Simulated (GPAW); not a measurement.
# A spectrum of BaS on a coarse and a fine mesh

BaS, cubic, space group Fm3̄m (No. 225), with a = 6.388 Å. Two runs with revPBE in GPAW differ in the mesh of k-points alone. The plot shows ε₂, with Lorentzian lines of 0.20 eV full width.

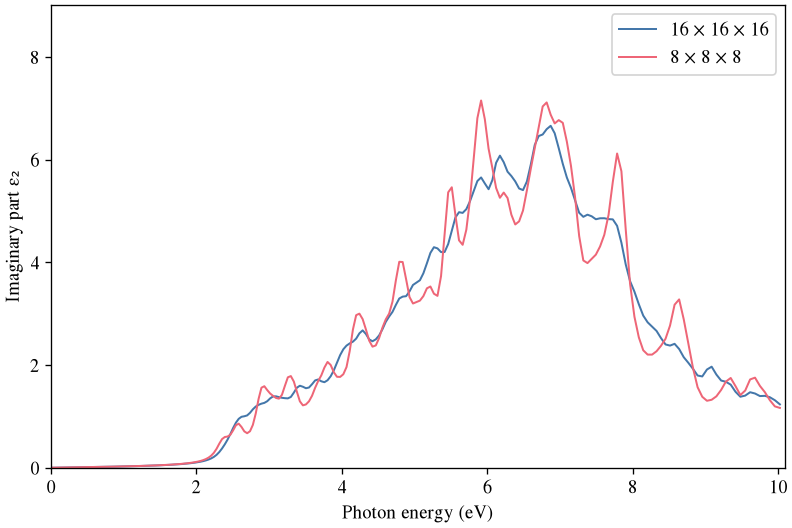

The two curves differ by up to 21 % of the tallest peak. What differs between the meshes belongs to the sampling, not to the crystal: with few points each transition shows as a line of its own. The dielectric constant ε∞ is less sensitive: 4.32 on both meshes.

Values given without a source come from calculations.

Measured cost of this study's runs, whether or not they are used above (GPAW, revPBE, BaS, 2 atoms, cutoff 400 eV), all on 1 thread of Arm Neoverse V2, shared host:

| run | k-mesh | local-field cutoff | wall time |
| --- | --- | --- | --- |
| SCF | 6×6×6 | – | 4.4 s |
| states at fixed density | 16×16×16 | – | 60 s |
| dielectric function | 16×16×16 | 50 eV | 10 s |
| states at fixed density | 8×8×8 | – | 13 s |
| dielectric function | 8×8×8 | 50 eV | 3.8 s |

Each time is that of one step. Some steps read the files of earlier runs, which need not all be listed here.
